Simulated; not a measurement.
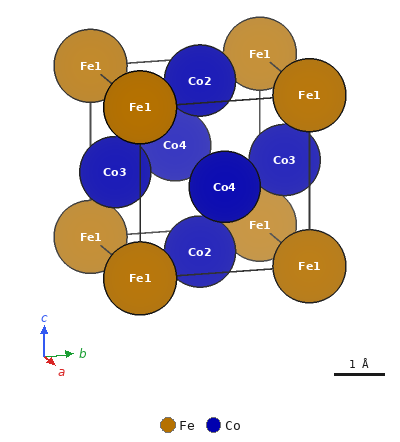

Fig. 1: The input geometry (spheres-only view of the cell of the calculation, seen slightly off an axis; atoms are numbered from 1 in the order of the input). An atom can appear more than once, as a periodic image.

**Run report: FeCo3, single-point calculation**

The run: single-point calculation of FeCo3 (Pm-3m, 4 atoms in the cell). Method and program: DFT r2SCAN, scalar-relativistic, plane waves, PAW, spin-polarised.

The structure derives from a Materials Project entry. It belongs to a series of runs on one base structure; here: smearing coarse mesh: gaussian 0.05 eV. Figures and captions count atoms from 1; the log counts them from 0 in places.

Input file:
```yaml
crystal:
  lattice:
    - [3.53570262, 0.0, 0.0]
    - [0.0, 3.53570262, 0.0]
    - [0.0, 0.0, 3.53570262]
  atoms:
    - { symbol: Fe, position: [0.0, 0.0, 0.0], spin: 3.21 }
    - { symbol: Co, position: [0.5, 0.5, 0.0], spin: 2.09 }
    - { symbol: Co, position: [0.5, 0.0, 0.5], spin: 2.09 }
    - { symbol: Co, position: [0.0, 0.5, 0.5], spin: 2.09 }
basis:
  ecutwfc: 500
kpoints:
  mp_grid: { grid: [6, 6, 6] }
hamiltonian:
  xc: r2scan
scf:
  occupations: { method: gaussian, width: 0.05 }
output:
  forces: true
  stress: true
  eigenvalues: true
  populations: true
magnetization:
  spin_polarized: true
```

Hardware: 1 thread of Intel Xeon (Granite Rapids), 16 GiB of memory available, shared host.

Launched with:
```bash
dft run input.yaml --threads 1 --pin off --max-ram 2560MiB --backend cpu --events-out ev --progress --plain --runs-dir out
```

Output:
```
Engine: dft, x86_64-unknown-linux-gnu
Pseudopotentials: kind: paw
Pseudopotential: Fe, paw, valence charge 16, recommended cutoff 500 eV (meta_gga), Fe.paw
Pseudopotential: Co, paw, valence charge 17, recommended cutoff 500 eV (meta_gga), Co.paw
Functional definition: r2SCAN
  parameter k0 = 0.174
  parameter k1 = 0.065
  parameter a1 = 4.9479
  exchange = r2scan_x(k0 = k0, k1 = k1, a1 = a1)
  correlation = r2scan_c
Crystal: 4 atoms, lattice volume = 44.201 Å³
Basis set: ecut = 500 eV, 1141 PW (Γ), exchange–correlation on 108×108×108 points (64 copies of the dense FFT grid, shifted against one another)
Bands: 46, of which v1, the nominal top of the filled ones, is band 34 counted from 1 (33 counted from 0)
Symmetry: 48 space group operations
Space group: Pm-3m (ITA 221), of the structure as read, at distance tolerance 3.5e-5 Å
Magnetic group: BNS 221.92 (UNI 1594), of the structure as read, at distance tolerance 3.5e-5 Å
k-points: 20 of 216
Non-local potential: Fe, projectors of the file, l = 0: 3, l = 1: 2, l = 2: 3, l = 3: 1
Non-local potential: Co, projectors of the file, l = 0: 3, l = 1: 2, l = 2: 3, l = 3: 1
PAW form: soft (Blöchl's): semilocal exchange-correlation on the pseudo side does not see the compensation charge
PAW frozen core: Fe, regenerated for the run's functional (the file was generated under x = pbe(κ = 0.804, μ = 0.2195149727645171), c = pbe(β = 0.06672455060314922))
PAW frozen core: Co, regenerated for the run's functional (the file was generated under x = pbe(κ = 0.804, μ = 0.2195149727645171), c = pbe(β = 0.06672455060314922))
PAW one-centre angular grid: Fe, 590 points (default); XC on 160 Gauss nodes
PAW one-centre angular grid: Co, 590 points (default); XC on 160 Gauss nodes
Initial density: superposition of atomic densities (chi_scale 0.1, normalization cell)
Starting moments: Σ|m| = 9.48 μB on 4 of 4 sites
Initial wavefunctions: pseudopotential atomic-orbital guess
Functional: x = r2scan, c = r2scan; τ floored in thin density (d = 2e-4 eV/Å³)
SCF iter   1: F=—  HF=-19878.646640 eV  |F-HF|=—  |Δ(HF+E_count)|=         —  Δρ=8.70e-2 (↑3.28e-2 ↓8.70e-2)  dr2=3.57e0  dr2_τ=3.05e-2  dr2_m=4.21e-1  M=8.505 μB ∫|m|=8.976 μB  β_m=1.00  ethr=3.10e-3  ⟨swp⟩=5.7  Hψ=6183  notcnv=0  defer=3
Mixer restart at iter 1: flushing history
preconditioner: auto → Kerker (q_TF=auto, 2.924 Å⁻¹)  [metal: Δε(μ)=0.014 eV  Ē_g=9.565 eV  σ=0.050 eV  W_gap=0.16  n_scr=18 (ndim 8)  ℏωp=33.0 eV  f_vac=0.000  D(μ)=5.27/eV (n_scr^D=80)]
spin=Collinear: Kerker preconditioning applied to the charge; magnetization (m = ρ↑ − ρ↓) channel mixes plain (no charge-response kernel on spin).
SCF iter   2: F=—  HF=-19878.221028 eV  |F-HF|=—  |Δ(HF+E_count)|=   4.26e-1  Δρ=2.82e-2 (↑9.51e-3 ↓2.82e-2)  dr2=3.31e-1  dr2_τ=2.72e-2  dr2_m=7.43e-2  M=8.416 μB ∫|m|=9.318 μB  β_m=1.00  ethr=3.10e-3  ⟨swp⟩=2.7  Hψ=3161  notcnv=0  defer=147  κ⁻¹=1.0e0(r=1)
SCF iter   3: F=—  HF=-19879.199830 eV  |F-HF|=—  |Δ(HF+E_count)|=   9.79e-1  Δρ=1.22e-2 (↑8.20e-3 ↓1.22e-2)  dr2=5.54e-2  dr2_τ=1.96e-3  dr2_m=3.68e-3  M=8.307 μB ∫|m|=9.403 μB  β_m=1.00  ethr=4.94e-4  ⟨swp⟩=2.2  Hψ=2561  notcnv=0  defer=148  κ⁻¹=4.2e-2(r=2)
SCF iter   4: F=—  HF=-19879.658593 eV  |F-HF|=—  |Δ(HF+E_count)|=         —  Δρ=2.65e-2 (↑9.30e-3 ↓2.65e-2)  dr2=2.31e-1  dr2_τ=1.86e-3  dr2_m=5.12e-2  M=8.493 μB ∫|m|=9.559 μB  β_m=1.00  ethr=8.27e-5  ⟨swp⟩=2.4  Hψ=3012  notcnv=0  defer=148
Mixer restart at iter 4: flushing history
SCF iter   5: F=—  HF=-19880.653375 eV  |F-HF|=—  |Δ(HF+E_count)|=   9.95e-1  Δρ=4.75e-2 (↑2.88e-2 ↓4.75e-2)  dr2=1.32e0  dr2_τ=3.25e-3  dr2_m=6.92e-2  M=8.251 μB ∫|m|=9.312 μB  β_m=1.00  ethr=7.46e-5  ⟨swp⟩=2.8  Hψ=3776  notcnv=0  defer=148
SCF iter   6: F=—  HF=-19880.565732 eV  |F-HF|=—  |Δ(HF+E_count)|=   8.76e-2  Δρ=1.70e-2 (↑1.31e-2 ↓1.70e-2)  dr2=2.65e-1  dr2_τ=1.29e-2  dr2_m=1.84e-3  M=8.247 μB ∫|m|=9.272 μB  β_m=1.00  ethr=7.46e-5  ⟨swp⟩=3.0  Hψ=4111  notcnv=0  defer=152  κ⁻¹=1.0e0(r=1)
SCF iter   7: F=—  HF=-19880.625659 eV  |F-HF|=—  |Δ(HF+E_count)|=   5.99e-2  Δρ=5.68e-3 (↑5.18e-3 ↓5.68e-3)  dr2=4.54e-2  dr2_τ=3.05e-4  dr2_m=6.98e-5  M=8.239 μB ∫|m|=9.242 μB  β_m=1.00  ethr=7.46e-5  ⟨swp⟩=2.6  Hψ=3683  notcnv=0  defer=152  κ⁻¹=5.2e-2(r=2)
SCF iter   8: F=—  HF=-19880.631875 eV  |F-HF|=—  |Δ(HF+E_count)|=   6.22e-3  Δρ=3.25e-3 (↑3.10e-3 ↓3.25e-3)  dr2=1.45e-2  dr2_τ=2.46e-4  dr2_m=3.16e-5  M=8.227 μB ∫|m|=9.224 μB  β_m=1.00  ethr=6.78e-5  ⟨swp⟩=2.0  Hψ=2297  notcnv=0  defer=152  κ⁻¹=1.6e-3(r=3)
SCF iter   9: F=—  HF=-19880.622354 eV  |F-HF|=—  |Δ(HF+E_count)|=   9.52e-3  Δρ=2.75e-3 (↑1.99e-3 ↓2.75e-3)  dr2=3.00e-3  dr2_τ=8.15e-5  dr2_m=1.03e-4  M=8.203 μB ∫|m|=9.196 μB  β_m=1.00  ethr=2.16e-5  ⟨swp⟩=2.0  Hψ=3203  notcnv=0  defer=152  κ⁻¹=4.1e-4(r=4)
SCF iter  10: F=—  HF=-19880.626298 eV  |F-HF|=—  |Δ(HF+E_count)|=   3.94e-3  Δρ=2.30e-3 (↑1.65e-3 ↓2.30e-3)  dr2=3.28e-3  dr2_τ=2.32e-5  dr2_m=8.13e-5  M=8.205 μB ∫|m|=9.199 μB  β_m=1.00  ethr=4.48e-6  ⟨swp⟩=2.0  Hψ=2835  notcnv=0  defer=152  κ⁻¹=4.2e-5(r=5)
SCF iter  11: F=—  HF=-19880.628802 eV  |F-HF|=—  |Δ(HF+E_count)|=   2.50e-3  Δρ=5.42e-4 (↑3.58e-4 ↓5.42e-4)  dr2=2.89e-4  dr2_τ=3.98e-6  dr2_m=6.07e-6  M=8.221 μB ∫|m|=9.215 μB  β_m=1.00  ethr=4.48e-6  ⟨swp⟩=2.0  Hψ=3216  notcnv=0  defer=156  κ⁻¹=1.9e-5(r=6)
SCF iter  12: F=—  HF=-19880.628524 eV  |F-HF|=—  |Δ(HF+E_count)|=   2.78e-4  Δρ=8.39e-4 (↑4.70e-4 ↓8.39e-4)  dr2=4.17e-4  dr2_τ=2.02e-6  dr2_m=3.29e-5  M=8.224 μB ∫|m|=9.217 μB  β_m=1.00  ethr=4.31e-7  ⟨swp⟩=2.0  Hψ=3112  notcnv=0  defer=156  κ⁻¹=1.6e-5(r=7)
SCF iter  13: F=—  HF=-19880.629036 eV  |F-HF|=—  |Δ(HF+E_count)|=   5.12e-4  Δρ=1.74e-4 (↑1.23e-4 ↓1.74e-4)  dr2=3.83e-5  dr2_τ=3.69e-7  dr2_m=1.02e-6  M=8.217 μB ∫|m|=9.211 μB  β_m=1.00  ethr=4.31e-7  ⟨swp⟩=2.0  Hψ=3167  notcnv=0  defer=156  κ⁻¹=6.0e-6(r=8)
SCF iter  14: F=—  HF=-19880.629013 eV  |F-HF|=—  |Δ(HF+E_count)|=   2.27e-5  Δρ=1.03e-4 (↑8.45e-5 ↓1.03e-4)  dr2=7.17e-6  dr2_τ=9.87e-8  dr2_m=1.09e-7  M=8.215 μB ∫|m|=9.209 μB  β_m=1.00  ethr=5.71e-8  ⟨swp⟩=2.0  Hψ=3061  notcnv=0  defer=156  κ⁻¹=9.8e-6(r=8)
SCF iter  15: F=—  HF=-19880.629035 eV  |F-HF|=—  |Δ(HF+E_count)|=   2.17e-5  Δρ=8.33e-5 (↑3.94e-5 ↓8.33e-5)  dr2=4.52e-6  dr2_τ=2.99e-8  dr2_m=2.55e-7  M=8.216 μB ∫|m|=9.210 μB  β_m=1.00  ethr=1.07e-8  ⟨swp⟩=2.0  Hψ=3181  notcnv=0  defer=156  κ⁻¹=7.4e-6(r=8)
SCF iter  16: F=—  HF=-19880.629035 eV  |F-HF|=—  |Δ(HF+E_count)|=   1.00e-7  Δρ=5.52e-5 (↑2.12e-5 ↓5.52e-5)  dr2=2.08e-6  dr2_τ=9.22e-9  dr2_m=1.44e-7  M=8.217 μB ∫|m|=9.211 μB  β_m=1.00  ethr=6.75e-9  ⟨swp⟩=2.0  Hψ=2758  notcnv=0  defer=156  κ⁻¹=5.5e-7(r=8)
SCF iter  17: F=—  HF=-19880.629034 eV  |F-HF|=—  |Δ(HF+E_count)|=   6.79e-7  Δρ=1.87e-5 (↑1.50e-5 ↓1.87e-5)  dr2=1.86e-7  dr2_τ=2.75e-9  dr2_m=1.85e-8  M=8.217 μB ∫|m|=9.211 μB  β_m=1.00  ethr=3.10e-9  ⟨swp⟩=2.0  Hψ=2611  notcnv=0  defer=156  κ⁻¹=2.6e-6(r=8)
SCF iter  18: F=—  HF=-19880.629037 eV  |F-HF|=—  |Δ(HF+E_count)|=   2.36e-6  Δρ=8.31e-6 (↑6.35e-6 ↓8.31e-6)  dr2=2.84e-8  dr2_τ=7.84e-10  dr2_m=8.44e-9  M=8.216 μB ∫|m|=9.210 μB  β_m=1.00  ethr=2.78e-10  ⟨swp⟩=2.6  Hψ=3272  notcnv=0  defer=156  κ⁻¹=8.5e-7(r=8)
SCF iter  19: F=—  HF=-19880.629037 eV  |F-HF|=—  |Δ(HF+E_count)|=   1.55e-8  Δρ=4.50e-6 (↑4.40e-6 ↓4.50e-6)  dr2=7.81e-9  dr2_τ=3.72e-10  dr2_m=1.90e-9  M=8.216 μB ∫|m|=9.210 μB  β_m=1.00  ethr=4.23e-11  ⟨swp⟩=2.7  Hψ=2961  notcnv=0  defer=156  κ⁻¹=1.4e-6(r=8)
SCF iter  20: F=—  HF=-19880.629037 eV  |F-HF|=—  |Δ(HF+E_count)|=   1.08e-7  Δρ=4.16e-6 (↑2.63e-6 ↓4.16e-6)  dr2=8.82e-9  dr2_τ=8.54e-11  dr2_m=4.20e-10  M=8.216 μB ∫|m|=9.210 μB  β_m=1.00  ethr=1.17e-11  ⟨swp⟩=2.0  Hψ=2866  notcnv=0  defer=156  κ⁻¹=8.3e-7(r=8)
SCF iter  21: F=-19880.629037 eV  HF=-19880.629037 eV  |F-HF|=2.32e-9  |Δ(HF+E_count)|=   8.55e-8  Δρ=2.01e-6 (↑1.11e-6 ↓2.01e-6)  dr2=2.54e-9  dr2_τ=2.82e-11  dr2_m=2.12e-10  M=8.216 μB ∫|m|=9.210 μB  ethr=1.17e-11  ⟨swp⟩=7.5  Hψ=7379  notcnv=0
SCF 1 converged in 21 iterations: F = -19880.629037 eV  dr2 = 2.54e-9
  greatest PAW one-centre occupation: 1.005 electrons in one spin orbital (limit 2), on the Fe atom at site 0 (counted from 0), in its partial waves of l = 1
```

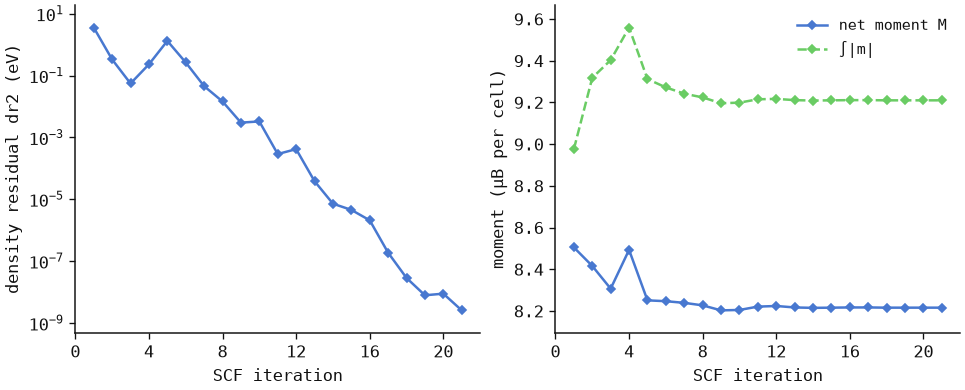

Fig. 2: Convergence of the self-consistent field: density residual dr2 and magnetic moment against the SCF iteration. The residual falls unevenly and jumps up by a factor of two or more 2 times on the way down. The net moment goes from 8.5 to 8.2 μB per cell.

```
this state was not tested for a lower state beside it, because the mixer in use, unlike msr1, does not test its closes by its own steps (another_mixer; see scf.mixing.algorithm and scf.lower_state_search)
SCF converged after 21 iterations
Magnetization: 8.2162 μB (37.6081 up, 29.3919 down)
Absolute magnetization: 9.2144 μB (∫|ρ↑−ρ↓|, with the PAW one-centre terms)
Spin contamination: 0.2636 ħ² per cell (⟨S²⟩ above its minimum at these occupations)
Per-site moments (μB) at R_I (Å): [(2.9300212365313762, 1.0312992107801802), (1.9067342250226291, 1.0312992107801802), (1.906734225022629, 1.0312992107801802), (1.9067342250226282, 1.0312992107801802)]
Free energy (F): -19880.629037 eV
Harris-Foulkes:  -19880.629037 eV  (|F-HF|=2.32e-9)
Internal energy: -19880.627006 eV  (E = F + TS)
E sigma→0 (E₀):  -19880.628022 eV
Entropy (-TS):   -0.002030 eV (-0.508 meV/atom)
Fermi energy:    18.726734 eV
--- Per-component energies (eV) ---
  E_band       = -1048.575572
  E_kinetic    = 1710.252269
  E_local      = -10623.081722  (includes V_loc(G=0)·N_el)
  E_nonlocal   = 1593.229902
  E_hartree    = 4458.706525
  E_xc         = -585.835553
  E_vxc        = -857.467401  (∫ρ·V_xc dr)
  E_paw        = -5951.676537  (= ΣΔE_a)
  E_vpaw       = -1845.162336  (= ΣTr[D̂ρ^β])
  E_aug_tail   = 0.000377  (compensation charges beyond the density's cutoff)
  E_vtau       = 56.244053  (kinetic-family band-sum trace: ∫τ·v_τ [+ j·A + Jᵃ·Aᵃ] dr)
  E_ewald      = -10481.047173
  E_core_change = -1.175094  (= ΣΔE_core)
  E_smearing   = -0.002030  (= −TS)
  E_closure    = -0.000000  (closes the sum)
  Σ components = -19880.629037   (vs F -19880.629037, Δ=0.00e0)
--- Forces (eV/Å), atoms counted from 1 ---
  atom   1  Fe    -0.00000000     0.00000000    -0.00000000
  atom   2  Co    -0.00000000    -0.00000000     0.00000000
  atom   3  Co     0.00000000    -0.00000000     0.00000000
  atom   4  Co     0.00000000     0.00000000     0.00000000
  max |Σ_I F_I| component: 1.56e-28 eV/Å
--- Stress (GPa, compression-positive) ---
        0.238946       0.000000       0.000000
       -0.000000       0.238946       0.000000
        0.000000       0.000000       0.238946
  P = ⅓ Tr σ = 0.2389 GPa (2.389 kbar)
--- Band table (eV; the first three rows and the last of 40) ---
  k-point 0 ↑: bands = ["-81.6455", "-81.5973", "-81.5973", "-73.9852", "-43.5963", "-43.5963", "-43.5963", "-43.3351", "-43.3351", "-43.3351", "-43.3244", "-43.3244", "-43.3244", "-38.6671", "-38.6671", "-38.6671", "9.2190", "12.5627", "12.5627", "12.6546", "13.3792", "13.3792", "13.3792", "15.3411", "15.3411", "15.3411", "16.1165", "16.1165", "16.8824", "16.9277", "16.9277", "17.5113", "17.5113", "17.5113", "17.6856", "17.6856", "17.6856", "21.0376", "21.0376", "21.0376", "28.0501", "28.0501", "28.1035", "33.4867", "33.4867", "33.4867"]
  k-point 1 ↑: bands = ["-81.6426", "-81.6001", "-81.5973", "-73.9852", "-43.5912", "-43.5912", "-43.5873", "-43.3377", "-43.3377", "-43.3356", "-43.3341", "-43.3265", "-43.3265", "-38.6691", "-38.6676", "-38.6676", "9.5948", "12.6711", "12.7508", "12.8255", "13.4993", "13.5248", "13.5248", "15.1973", "15.4540", "15.4540", "15.9897", "16.1669", "16.7291", "16.7624", "16.8603", "16.8819", "16.8819", "17.4083", "17.4083", "17.5116", "17.6859", "19.3711", "22.0472", "22.0472", "28.1315", "28.1502", "30.2658", "31.9614", "31.9614", "32.4871"]
  k-point 2 ↑: bands = ["-81.6352", "-81.6074", "-81.5973", "-73.9852", "-43.5803", "-43.5803", "-43.5670", "-43.3558", "-43.3464", "-43.3464", "-43.3368", "-43.3280", "-43.3280", "-38.6730", "-38.6684", "-38.6684", "10.6527", "12.7394", "13.1964", "13.2746", "13.8345", "13.9612", "13.9612", "14.8147", "15.6592", "15.6592", "15.6967", "15.8545", "15.8545", "16.2889", "16.3411", "16.3544", "16.7126", "16.8950", "16.9075", "16.9075", "17.5122", "17.6863", "24.1002", "24.1002", "28.3511", "28.3955", "29.2409", "29.2409", "30.8756", "31.2092"]
  k-point 19 ↓: bands = ["-78.5149", "-78.5149", "-78.5149", "-69.5279", "-40.6095", "-40.4592", "-40.4592", "-40.4592", "-40.3078", "-40.3078", "-40.2512", "-40.2512", "-40.2512", "-34.2555", "-34.2555", "-34.2555", "14.0662", "14.0856", "14.0856", "14.0856", "17.5976", "17.7169", "17.7169", "17.7169", "17.8901", "17.8901", "17.8901", "17.9089", "17.9089", "18.1482", "18.1482", "18.1482", "20.3513", "20.3513", "20.3513", "20.7546", "20.7546", "20.7546", "20.8758", "20.8758", "26.2771", "26.2771", "26.2771", "26.4724", "39.9279", "39.9279"]
--- Löwdin populations: 4 sites ---
  site symbol       q [e]    m [muB]
     0     Fe     15.7267     2.9467
     1     Co     16.7565     1.8899
     2     Co     16.7565     1.8899
     3     Co     16.7565     1.8899
  spilling = 0.014980 (of n_electrons = 67.000000)
```

File populations.tsv:
```
# site	symbol	l	j	q_up	q_dn
# orbitals = lowdin
# n_electrons = 67.000000
# spilling = 0.014980
0	Fe	0_3S	-	0.993096	0.993699
0	Fe	0_4S	-	0.474957	0.500724
0	Fe	1_3P	-	2.998708	2.998446
0	Fe	2_3D	-	4.869945	1.897161
1	Co	0_3S	-	0.993552	0.993742
1	Co	0_4S	-	0.473143	0.512699
1	Co	1_3P	-	2.998930	2.998512
1	Co	2_3D	-	4.857613	2.928351
2	Co	0_3S	-	0.993552	0.993742
2	Co	0_4S	-	0.473143	0.512699
2	Co	1_3P	-	2.998930	2.998512
2	Co	2_3D	-	4.857613	2.928351
3	Co	0_3S	-	0.993552	0.993742
3	Co	0_4S	-	0.473143	0.512699
3	Co	1_3P	-	2.998930	2.998512
3	Co	2_3D	-	4.857613	2.928351
```

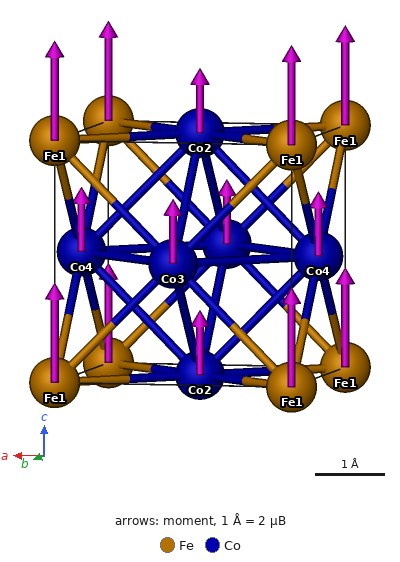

Fig. 3: Magnetic moments of the sites as pink arrows (ball-and-stick view of the cell of the calculation, seen at an oblique angle; atoms are numbered from 1 in the order of the input); small moments hardly show. The run is collinear, so the axis drawn is arbitrary. Site moments: Fe1 (2.93 μB); all 3 Co atoms (1.91 μB). They are counted near the atoms and needn't add up to the moment of the cell.

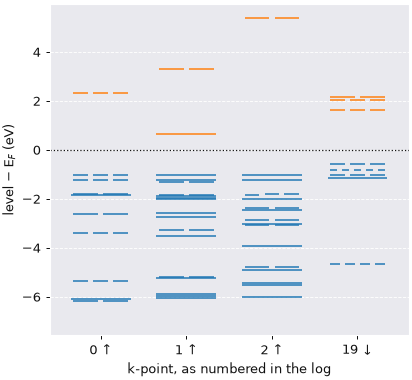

Fig. 4: Kohn–Sham levels near the Fermi level (dotted) at the few k-points that the log prints; levels within 0.02 eV of each other stand side by side. The system is metallic on the full mesh.

Results in brief:

- outcome: converged
- space group (tolerance 0.01 Å): Pm-3m (221)
- electrons treated: 67
- free energy: −19880.6290 eV
- Fermi energy: 18.727 eV
- gap on the k-point mesh: none (metallic)
- net moment of the cell: 8.22 μB
- integrated absolute moment: 9.21 μB
- pressure: 0.24 GPa
- largest force (length of the vector): under 0.001 eV/Å
- wall time: 14 s
- peak memory: 0.54 GiB

Remarks:

The electronic state found may not be the lowest one. The program warns: the state was not tested for a lower one.
